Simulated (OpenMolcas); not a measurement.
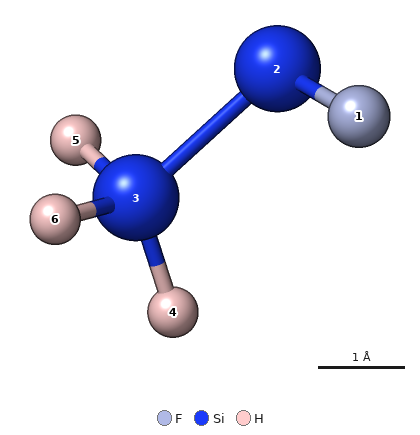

**Figure 1.** The structure as given in the input (ball-and-stick view, seen at a tilt; atoms are numbered from 1 in the order of the input). Bond lengths as drawn: F–Si 1.66 Å, H–Si 1.46 to 1.47 Å and Si–Si 2.27 Å.

## Property calculation of Si2H3F (charge +1) (part 1 of 2)

- system: Si2H3F, charge +1, multiplicity 2
- method: TPSS0/6-31G, UKS, PCM solvent cyclohexane (OpenMolcas 26.06)

The geometry is that of the parent species in another charge or spin state. The geometry comes from this level: GFN2-xTB.

Input:
```
* FH3Si2 Kohn-Sham DFT

&GATEWAY
 COORD
 6
 angstrom
 F        0.305600      -2.264910       1.255600
 Si       1.182750      -1.160380       0.372400
 Si      -0.176850       0.540110      -0.272780
 H       -1.296890       0.179960      -1.156100
 H        0.771310       1.376770      -1.009080
 H       -0.785920       1.328460       0.809960
 BASIS = 6-31G
 GROUP = NoSym
 RF-INPUT
 PCM-Model
 Solvent=cyclohexane
 End of RF-Input

&SEWARD
 MEDIUM

&SCF
 UHF
 CHARGE = 1
 SPIN = 2
 KSDFT = HYB_MGGA_XC_TPSS0
 PRORBITALS = 1 2
```

Command:
```bash
export MOLCAS_MEM=1860
pymolcas job.input > job.log
```

Log:
```
--- Start Module: gateway ---

                                              &GATEWAY

                       available to each process: 1.9 GB of memory, 1 thread

++    Symmetry information:
      ---------------------

                    Character Table for C1

                             E
                    a        1  x, y, xy, Rz, z, xz, Ry, yz, Rx, I
--

++    Basis set information:
      ----------------------

      Basis set label: F.6-31G.........

      Electronic valence basis set:
      ------------------
      Associated Effective Charge   9.000000 au
      Associated Actual Charge      9.000000 au
      Nuclear Model: Point charge

      Shell  nPrim  nBasis  Cartesian Spherical Contaminant
         s      10       3        X
         p       4       2        X

      Basis set label: SI.6-31G.........

      Electronic valence basis set:
      ------------------
      Associated Effective Charge  14.000000 au
      Associated Actual Charge     14.000000 au
      Nuclear Model: Point charge

      Shell  nPrim  nBasis  Cartesian Spherical Contaminant
         s      16       4        X
         p      10       3        X

      Basis set label: H.6-31G.........

      Electronic valence basis set:
      ------------------
      Associated Effective Charge   1.000000 au
      Associated Actual Charge      1.000000 au
      Nuclear Model: Point charge

      Shell  nPrim  nBasis  Cartesian Spherical Contaminant
         s       4       2        X
--

++    Molecular structure info:
      -------------------------

                    ************************************************
                    **** Cartesian Coordinates / bohr, angstrom ****
                    ************************************************

     Center  Label                x              y              z                     x              y              z
        1      F1               0.577500      -4.280060       2.372740              0.305600      -2.264910       1.255600
        2      SI2              2.235074      -2.192800       0.703734              1.182750      -1.160380       0.372400
        3      SI3             -0.334198       1.020660      -0.515479             -0.176850       0.540110      -0.272780
        4      H4              -2.450767       0.340075      -2.184712             -1.296890       0.179960      -1.156100
        5      H5               1.457565       2.601718      -1.906885              0.771310       1.376770      -1.009080
        6      H6              -1.485174       2.510426       1.530603             -0.785920       1.328460       0.809960

                    ***************************************
                    *    InterNuclear Distances / bohr    *
                    ***************************************

               1 F1            2 SI2           3 SI3           4 H4            5 H5            6 H6
    1 F1       0.000000
    2 SI2      3.144802        0.000000
    3 SI3      6.104968        4.291150        0.000000
    4 H4       7.161454        6.059347        2.780179        0.000000
    5 H5       8.151599        5.514278        2.765170        4.524077        0.000000
    6 H6       7.146643        6.053452        2.780395        4.409802        4.525965        0.000000

                    *******************************************
                    *    InterNuclear Distances / angstrom    *
                    *******************************************

               1 F1            2 SI2           3 SI3           4 H4            5 H5            6 H6
    1 F1       0.000000
    2 SI2      1.664158        0.000000
    3 SI3      3.230610        2.270779        0.000000
    4 H4       3.789678        3.206468        1.471208        0.000000
    5 H5       4.313641        2.918030        1.463265        2.394038        0.000000
    6 H6       3.781841        3.203349        1.471322        2.333567        2.395038        0.000000

                    **************************************
                    *    Valence Bond Angles / degree    *
                    **************************************
                          Atom centers                 Phi
                      4 H4       3 SI3      5 H5       109.34
                      4 H4       3 SI3      6 H6       104.94
                      5 H5       3 SI3      6 H6       109.40
--

            Nuclear Potential Energy            132.96529200 au

--- Stop Module: gateway /rc=_RC_ALL_IS_WELL_ ---

--- Start Module: seward ---

                                              &SEWARD

                       available to each process: 1.9 GB of memory, 1 thread

               SEWARD will generate:
                  Multipole Moment integrals up to order  2
                  Kinetic Energy integrals
                  Nuclear Attraction integrals (point charge)
                  One-Electron Hamiltonian integrals
                  Velocity integrals
                  Reaction Field integrals (PCM)
                  Orbital angular momentum around (  0.7907  -1.3929   0.6125 )
                  Velocity quadrupole around (  0.7907  -1.3929   0.6125 )
                  Cholesky decomposed two-electron repulsion integrals
                   - CD Threshold:   1.00E-06

                   Integrals are discarded if absolute value <: 1.00E-40
                   Integral cutoff threshold is set to       <: 1.00E-40

            Nuclear Potential Energy            132.96529200 au

      Basis set specifications :
      Symmetry species         a
      Basis functions           41

--- Stop Module: seward /rc=_RC_ALL_IS_WELL_ ---

--- Start Module: scf ---

                                                &SCF

                       available to each process: 1.9 GB of memory, 1 thread

++    Input section:
      --------------

      Header of the integral files:

      Cartesian coordinates in angstrom:
      -----------------------------------------------------
      No.  Label        X            Y            Z
      -----------------------------------------------------
       1   F1         0.30560000  -2.26491000   1.25560000
       2   SI2        1.18275000  -1.16038000   0.37240000
       3   SI3       -0.17685000   0.54011000  -0.27278000
       4   H4        -1.29689000   0.17996000  -1.15610000
       5   H5         0.77131000   1.37677000  -1.00908000
       6   H6        -0.78592000   1.32846000   0.80996000
      -----------------------------------------------------
      Nuclear repulsion energy =  132.96529200
--

++    Orbital specifications:
      -----------------------

      Symmetry species               1
                                     a
      Frozen orbitals                0
      Start temperature = 0.500
      End temperature   = 0.010
      Temperature Factor= 0.460
      Deleted orbitals               0
      Total number of orbitals      41
      Number of basis functions     41
--

      Molecular charge                           1.000

      Polarizable Continuum Model (PCM) activated
      Solvent: cyclohexane
      Version: Dielectric
      Average area for surface element on the cavity boundary: 0.4000 angstrom^2
      Minimum radius for added spheres: 0.2000 angstrom
      Calculation type: equilibrium

      Numerical integration parameters
      --------------------------------
      Radial quadrature type:                         MHL
      Size of radial grid:                            75
      Lebedev angular grid:                           29
      Angular grid pruned with the crowding factor:  3.00E+00
                                 and fading factor:  6.00E+00
      Screening threshold for integral computation:   1.00E-11
      Radial quadrature accuracy:                     1.00E-25
      Maximum batch size:                             128
      AO values are stored on disk
      The same grid will be used for all iterations.

      DFT functional specifications
      -----------------------------
      Using Libxc version: 6.2.2
      Please cite the following reference:
      S. Lehtola, C. Steigemann, M. J.T. Oliveira, and M. A.L. Marques.,  SoftwareX 7, 1–5 (2018) doi:10.1016/j.softx.2017.11.002

      * TPSS0 with 25% exact exchange

++    Optimization specifications:
      ----------------------------

      SCF Algorithm: LK-Cholesky USCF
      LK screening threshold:                     4.50E-02
      Local-Exchange (LK) algorithm.
       - the density matrix is decomposed
      The actual AO density is used
      Number of density matrices in core                 5
      Maximum number of NDDO SCF iterations            400
      Maximum number of HF SCF iterations              400
      Threshold for SCF energy change             1.00E-09
      Threshold for density matrix                1.00E-04
      Threshold for Fock matrix                   1.50E-04
      Threshold for linear dependence             1.00E-09
      Threshold at which DIIS is turned on        1.50E-01
      Maximum depth in the DIIS procedure                5
      Maximum depth in the BFGS Hessian update          30
      Threshold at which QNR/C2DIIS is turned on  7.50E-02
      Threshold for Norm(delta) (QNR/C2DIIS)      1.00E-03
      All orbitals punched on: UHFORB
--

      Input vectors read from INPORB
      Orbital file label: *Guess orbitals

++ Convergence information
                               UHF [...]      iterations: Energy and convergence statistics

Iter     Tot. [...]      One-elec.       Two-elec.     Energy      Max Dij or  Max Fij      DNorm      TNorm      AccCon     Time
         Energy          Energy          Energy        Change      Delta Norm                                                in Sec.
   1  -676.954240266 -1052.169565660   332.696852832   0.00E+00    1.87E-01*   2.85E-01*    9.18E+00   9.93E+01   None         0.
   2  -677.054248529 -1066.137366877   346.564645786  -1.00E-01*   1.83E-01*   2.76E-01*    1.53E+01   1.01E+02   EDIIS        0.
   3  -679.114303907 -1057.545008912   335.912232443  -2.06E+00*   3.15E-01*   2.32E-01*    9.02E+00   9.98E+01   EDIIS        0.
   4  -679.236902781 -1068.662849685   346.907474341  -1.23E-01*   2.02E-01*   2.26E-01*    8.51E+00   1.01E+02   EDIIS        0.
   5  -680.204077056 -1060.937106391   338.214556772  -9.67E-01*   3.42E-01*   1.27E-01*    8.64E+00   1.00E+02   EDIIS        0.
   6  -680.175001377 -1065.184138344   342.490664404   2.91E-02*   9.33E-02*   8.37E-02*    8.55E+00   1.01E+02   EDIIS        0.
   7  -680.306762385 -1062.646501227   339.821266280  -1.32E-01*   6.10E-02*   1.63E-02*    8.59E+00   1.00E+02   EDIIS        0.
   8  -680.305625693 -1063.285950162   340.461851907   1.14E-03*   2.43E-02*   1.01E-02*    8.58E+00   1.00E+02   EDIIS        0.

       Fermi aufbau procedure completed!
      nOcc(alpha)=   20
      nOcc(beta) =   19

   9  -680.308305788 -1062.908240108   340.081461758  -2.68E-03*   7.34E-03*   2.35E-03*    8.59E+00   1.00E+02   c2DIIS       0.
  10  -680.308332441 -1062.884636932   340.057831928  -2.67E-05*   1.04E-02*   6.42E-04*    8.58E+00   1.00E+02   QNRc2DIIS    0.
  11  -680.308337669 -1062.895292540   340.068482308  -5.23E-06*   3.94E-03*   6.69E-04*    8.58E+00   1.00E+02   QNRc2DIIS    0.
  12  -680.308341047 -1062.899453260   340.072639651  -3.38E-06*   2.03E-03*   3.59E-04*    8.58E+00   1.00E+02   QNRc2DIIS    0.
  13  -680.308341547 -1062.890018221   340.063204112  -5.00E-07*   1.16E-03*   1.08E-04     8.58E+00   1.00E+02   QNRc2DIIS    0.
  14  -680.308341744 -1062.893953457   340.067139150  -1.98E-07*   1.98E-04    1.15E-05     8.58E+00   1.00E+02   QNRc2DIIS    0.
  15  -680.308341748 -1062.893467376   340.066653066  -3.49E-09*   8.03E-05    3.81E-06     8.58E+00   1.00E+02   QNRc2DIIS    0.
  16  -680.308341748 -1062.893607453   340.066793142  -5.46E-10    1.79E-05    1.53E-06     8.58E+00   1.00E+02   QNRc2DIIS    0.

       Convergence after  16 Iterations
--

 *****************************************************************************************************************************
 *                                             SCF/KS-DFT Program, Final results                                             *
 *                                                       Final Results                                                       *
 *****************************************************************************************************************************

::    Total KS-DFT energy                            -680.3083417484
      One-electron energy                           -1062.8936074527
      Two-electron energy                             340.0667931418
      Nuclear repulsion energy                         42.5184725626
      Kinetic energy (interpolated)                   678.6588892185
      Virial theorem                                    1.0024304589
      Total spin, S(S+1)                                0.7535751927
      Total spin, S                                     0.5017860015
      Max non-diagonal density matrix element           0.0000073490
      Max non-diagonal Fock matrix element              0.0000004945

      All orbitals with orbital energies smaller than  E(LUMO)+0.5 are printed

++    Molecular orbitals:
      -------------------

      Title: UKS-DFT orbitals (alpha)

      Molecular orbitals for symmetry species 1: a

      Basis set list:
        1 F1     1s                 10 SI2    1s                 19 SI2    *py                28 SI3    3px                37 H4     *s
        2 F1     2s                 11 SI2    2s                 20 SI2    2pz                29 SI3    *px                38 H5     1s
        3 F1     *s                 12 SI2    3s                 21 SI2    3pz                30 SI3    2py                39 H5     *s
        4 F1     2px                13 SI2    *s                 22 SI2    *pz                31 SI3    3py                40 H6     1s
        5 F1     *px                14 SI2    2px                23 SI3    1s                 32 SI3    *py                41 H6     *s
        6 F1     2py                15 SI2    3px                24 SI3    2s                 33 SI3    2pz
        7 F1     *py                16 SI2    *px                25 SI3    3s                 34 SI3    3pz
        8 F1     2pz                17 SI2    2py                26 SI3    *s                 35 SI3    *pz
        9 F1     *pz                18 SI2    3py                27 SI3    2px                36 H4     1s

  Index Energy  Occupation Coefficients ...

    1  -66.6955    1.0000         10 SI2    1s     ( 0.997),

    2  -66.5301    1.0000         23 SI3    1s     ( 0.997),

    3  -25.0086    1.0000          1 F1     1s     ( 0.995),

    4   -5.6111    1.0000         11 SI2    2s     ( 1.028),

    5   -5.4738    1.0000         24 SI3    2s     ( 1.028),

    6   -3.9179    1.0000         17 SI2    2py    ( 0.493),    20 SI2    2pz    ( 0.832),

    7   -3.9169    1.0000         14 SI2    2px    ( 0.966),

    8   -3.9151    1.0000         17 SI2    2py    ( 0.850),    20 SI2    2pz    (-0.511),

    9   -3.7823    1.0000         27 SI3    2px    ( 0.551),    30 SI3    2py    (-0.765),

   10   -3.7770    1.0000         27 SI3    2px    ( 0.714),    33 SI3    2pz    (-0.637),

   11   -3.7770    1.0000         27 SI3    2px    ( 0.411),    30 SI3    2py    ( 0.576),    33 SI3    2pz    ( 0.695),

   12   -1.3489    1.0000          2 F1     2s     ( 0.494),     3 F1     *s     ( 0.553),

   13   -0.7163    1.0000         12 SI2    3s     ( 0.472),    25 SI3    3s     ( 0.437),

   14   -0.6411    1.0000          4 F1     2px    (-0.279),     6 F1     2py    (-0.240),     8 F1     2pz    ( 0.215),    12 SI2    3s     (-0.334),
                                  25 SI3    3s     ( 0.358),

   15   -0.5641    1.0000          4 F1     2px    ( 0.500),     5 F1     *px    ( 0.352),     6 F1     2py    (-0.346),

   16   -0.5541    1.0000          6 F1     2py    ( 0.312),     8 F1     2pz    ( 0.527),     9 F1     *pz    ( 0.382),

   17   -0.5202    1.0000          6 F1     2py    ( 0.269),    12 SI2    3s     (-0.412),    13 SI2    *s     (-0.229),    18 SI2    3py    (-0.208),
                                  28 SI3    3px    (-0.237),

   18   -0.4516    1.0000         34 SI3    3pz    ( 0.453),    40 H6     1s     ( 0.254),    41 H6     *s     ( 0.260),

   19   -0.4504    1.0000         28 SI3    3px    ( 0.345),    31 SI3    3py    ( 0.313),    36 H4     1s     (-0.212),    37 H4     *s     (-0.217),
                                  38 H5     1s     ( 0.238),    39 H5     *s     ( 0.269),

   20   -0.3807    1.0000         13 SI2    *s     ( 0.318),    15 SI2    3px    ( 0.519),    31 SI3    3py    ( 0.292),

   21   -0.2154    0.0000         18 SI2    3py    ( 0.340),    21 SI2    3pz    ( 0.575),    22 SI2    *pz    ( 0.307),

   22   -0.0951    0.0000          3 F1     *s     ( 0.506),    18 SI2    3py    ( 0.418),    19 SI2    *py    ( 0.593),    21 SI2    3pz    (-0.304),
                                  22 SI2    *pz    (-0.383),    26 SI3    *s     (-0.445),    39 H5     *s     (-0.385),

   23   -0.0417    0.0000         13 SI2    *s     (-1.311),    16 SI2    *px    ( 0.924),    26 SI3    *s     ( 1.256),    32 SI3    *py    (-1.112),

   24    0.0137    0.0000         32 SI3    *py    ( 0.771),    35 SI3    *pz    ( 1.324),    37 H4     *s     ( 1.101),    41 H6     *s     (-1.151),

   25    0.0285    0.0000         19 SI2    *py    (-0.846),    26 SI3    *s     ( 0.900),    29 SI3    *px    ( 1.546),    39 H5     *s     (-1.456),

   26    0.0643    0.0000         25 SI3    3s     (-1.126),    29 SI3    *px    ( 0.888),    37 H4     *s     ( 1.009),    41 H6     *s     ( 0.960),

   27    0.1138    0.0000         12 SI2    3s     ( 1.133),    13 SI2    *s     (-1.200),    26 SI3    *s     (-1.508),

   28    0.1537    0.0000         18 SI2    3py    ( 0.463),    19 SI2    *py    (-0.504),    21 SI2    3pz    ( 0.797),    22 SI2    *pz    (-0.870),
                                  34 SI3    3pz    ( 0.642),

   29    0.1638    0.0000         12 SI2    3s     ( 0.677),    13 SI2    *s     (-1.170),    16 SI2    *px    ( 0.685),    19 SI2    *py    (-0.733),
                                  26 SI3    *s     ( 0.587),    28 SI3    3px    ( 1.001),    29 SI3    *px    (-0.717),
```

The OpenMolcas run behind this (6 atoms in its input) took 8.4 s (wall time) on one thread of Arm Neoverse V2. The host was shared, so the time is rough.
